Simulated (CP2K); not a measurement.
# Energy of CoSi2 along an even scaling of the cell

System: CoSi2 (3 atoms in the cell).
Method: Kohn-Sham DFT of a periodic cell, LDA, GTH-PADE with UZH-TZVP basis, spin-polarised (CP2K 2026.2).

The 6 runs differ only in the geometry, by an even scaling of the cell at fixed fractional positions. The structure derives from an entry of the Crystallography Open Database.

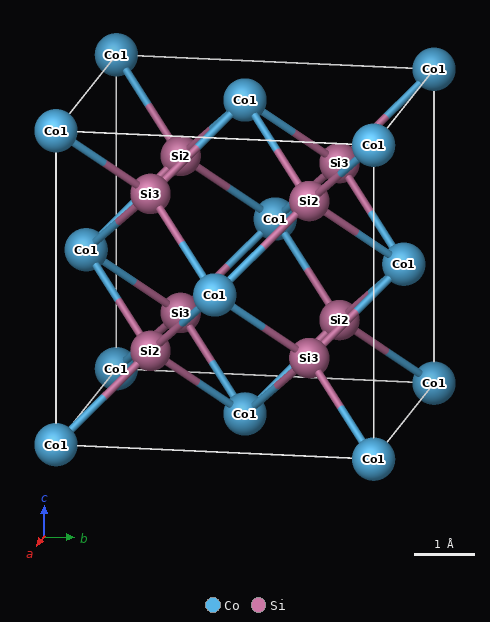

Figure 1. The structure of run 4 (ball-and-stick view of the cell 4 times as large as that of the calculation, set on its symmetry axes, seen slightly off an axis; atoms are numbered from 1 in the order of the input). An atom can appear more than once, as a periodic image.

## Input of run 4
```
&GLOBAL
  PROJECT cosi2_eos
  RUN_TYPE ENERGY_FORCE
  PRINT_LEVEL LOW
&END GLOBAL
&FORCE_EVAL
  METHOD QS
  STRESS_TENSOR ANALYTICAL
  &DFT
    BASIS_SET_FILE_NAME BASIS_MOLOPT_UZH
    POTENTIAL_FILE_NAME GTH_POTENTIALS
    UKS T
    MULTIPLICITY 4
    WFN_RESTART_FILE_NAME previous-RESTART.kp
    &MGRID
      CUTOFF 850
      REL_CUTOFF 60
      NGRIDS 4
    &END MGRID
    &QS
      METHOD GPW
      EPS_DEFAULT 1.0E-9
    &END QS
    &KPOINTS
      SCHEME MONKHORST-PACK 9 9 9
      GAMMA_CENTERED T
      SYMMETRY T
      SYMMETRY_BACKEND SPGLIB
    &END KPOINTS
    &SCF
      SCF_GUESS RESTART
      EPS_SCF 1.0E-6
      MAX_SCF 150
      ADDED_MOS 15 18
      CHOLESKY OFF
      EPS_EIGVAL 1.0E-7
      &DIAGONALIZATION ON
        ALGORITHM STANDARD
      &END DIAGONALIZATION
      &MIXING ON
        METHOD PULAY_MIXING
        ALPHA 0.4
        BETA 1.5
        NBUFFER 6
      &END MIXING
      &SMEAR ON
        METHOD FERMI_DIRAC
        ELECTRONIC_TEMPERATURE 1160.45
      &END SMEAR
    &END SCF
    &XC
      &XC_FUNCTIONAL
        &LDA_X
        &END LDA_X
        &LDA_C_PW
        &END LDA_C_PW
      &END XC_FUNCTIONAL
    &END XC
    &PRINT
      &KPOINTS ON
      &END KPOINTS
      &MULLIKEN ON
      &END MULLIKEN
      &MO ON
        ENERGIES T
        OCCUPATION_NUMBERS T
        &EACH
          QS_SCF 0
        &END EACH
        ADD_LAST NUMERIC
      &END MO
    &END PRINT
  &END DFT
  &SUBSYS
    &CELL
      ABC 3.8123458690 3.8123458690 3.8123458691
      ALPHA_BETA_GAMMA 59.9999999999 60.0000000004 60.0000000003
      PERIODIC XYZ
    &END CELL
    &COORD
      Co  0.0000000000 0.0000000000 0.0000000000
      Si  5.7185188035 3.3015883706 2.3345755256
      Si  1.9061729345 1.1005294569 0.7781918419
    &END COORD
    &KIND Co
      BASIS_SET TZVP-MOLOPT-PBE-GTH-q17
      POTENTIAL GTH-PADE-q17
      MAGNETIZATION 2.0
    &END KIND
    &KIND Si
      BASIS_SET TZVP-MOLOPT-PBE-GTH-q4
      POTENTIAL GTH-PADE-q4
    &END KIND
    &PRINT
      &ATOMIC_COORDINATES ON
      &END ATOMIC_COORDINATES
      &CELL ON
      &END CELL
      &SYMMETRY ON
      &END SYMMETRY
    &END PRINT
  &END SUBSYS
  &PRINT
    &FORCES ON
    &END FORCES
    &STRESS_TENSOR ON
    &END STRESS_TENSOR
  &END PRINT
&END FORCE_EVAL
```

Command:
```bash
OMP_NUM_THREADS=1 cp2k.psmp -i cosi2_eos.inp -o cosi2_eos.out
```

Run 3 has the same physical settings and fractional positions; its lattice vectors (Å) are:
```
   3.761845    0.000000    0.000000
   1.880923    3.257854    0.000000
   1.880923    1.085951    3.071534
```

## Results, with one run withheld

| run | volume per atom (Å³) | free energy per atom, from the lowest run given (meV) | pressure (GPa) |
| --- | --- | --- | --- |
| 1 | 12.036 | 0.00 | 1.95 |
| 2 | 12.292 | 0.39 | −2.35 |
| 3 | 12.548 | ? | ? |
| 4 | 13.060 | 37.72 | −12.62 |
| 5 | 13.316 | 60.07 | −15.28 |
| 6 | 13.572 | 86.36 | −17.59 |

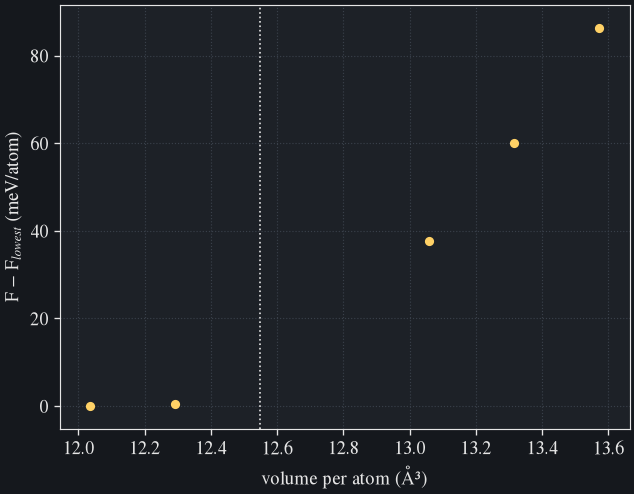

Figure 2. Free energy per atom of the runs given; the dotted line marks run 3.

Fit the runs given and predict run 3.

A cubic polynomial in V^(−2/3) (the Birch–Murnaghan form), fitted to the 5 runs given, misses them by at most 0.02 meV per atom. With x = V^(−2/3) − 0.18245 Å⁻², it reads F = 21.642 − 6543.9 x + 4.7281e+05 x² + 9.882e+05 x³ (meV per atom). At run 3 it gives 7.28 meV per atom, and the run itself gives 7.27. The slope of the fit gives a pressure −dF/dV of −6.20 GPa there, and the run prints −6.18 GPa. The fit has its minimum at 12.149 Å³ per atom, where V d²F/dV² gives 207 GPa: the bulk modulus at this level, since symmetry fixes the shape and the positions.

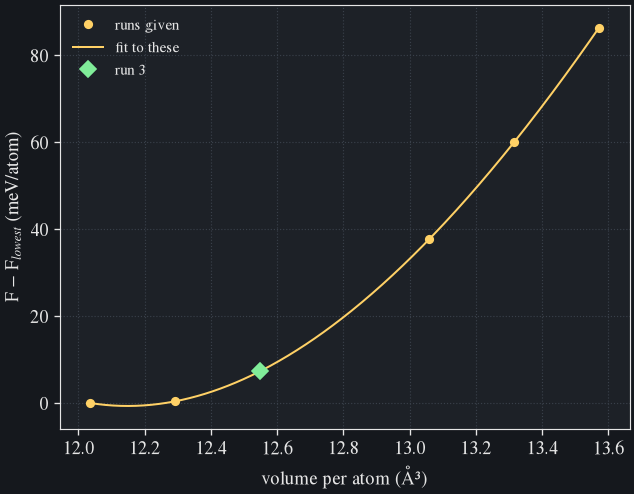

Figure 3. The fit and the withheld run.

## Some lines of the output (run 3)
```
[...]
 CELL| Volume [angstrom^3]:                                            37.643309
 CELL_REF| Volume [angstrom^3]:                                        37.643309
                        Smear method:                                FERMI_DIRAC
  Step     Update method      Time    Convergence         Total energy    Change
  Fermi energy:                                                 0.38733235345493
  Total energy:                                              -153.37170053563239
  Total energy (extrapolated to T->0):                       -153.37102174653259
 MO| E(Fermi):            0.387332 a.u.         10.539849 eV
```

Timing: 6 timed runs behind this (LDA single point; inputs of 3 atoms) took 95 s to 1.9 min of wall time each (median 1.7 min), on one thread of AMD EPYC 9R45 (Zen 5). The hosts were shared with other jobs, which can slow a run.
